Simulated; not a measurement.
# Which line is the isotropic one? ⁷Li in LiFePO₄

LiFePO₄ (space group Cmcm, No. 63). Its Fe ions each carry a spin of 2, and some of their spin density reaches the other nuclei. That density was computed with PBEsol (U = 4 eV on Fe), relaxed atoms and all moments parallel, and scaled down to the polarisation that a field gives above the ordering temperature, as S(S + 1)/(T − θ), with θ set to zero, which leaves the size of the shifts rough. The spread of the sidebands comes from the dipole fields of the ions. The spectra are drawn for 4.7 T (77.8 MHz) and 298 K, with lines of a set width; real ones are often much broader and then run together.

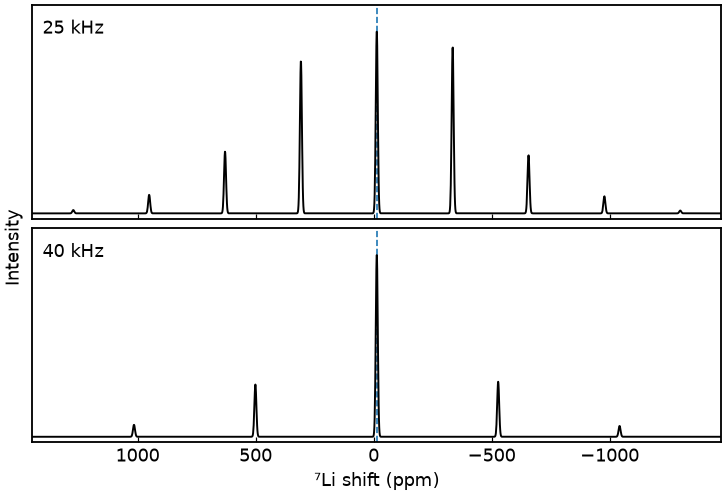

The isotropic line stands at −13 ppm (dashed) in both spectra. All others are sidebands, 321 ppm apart at 25 kHz and 514 ppm at 40 kHz, so they move when the rate changes and give themselves away. Faster spinning also leaves fewer of them. Orbital shifts and those from an anisotropic g aren't included. The moment is taken as spin alone, though Fe in this state can carry an orbital part. Quadrupolar couplings are left out too. NMR of LiFePO₄ has been measured on another structure (Pnma).

The run (SCF and fields at the nuclei, PBEsol+U, spin-polarised, LiFePO4, 28 atoms, k-mesh 5×5×4, cutoff 420 eV) took 24 s on 8 threads of Intel Xeon 6975P-C (Granite Rapids), shared host.
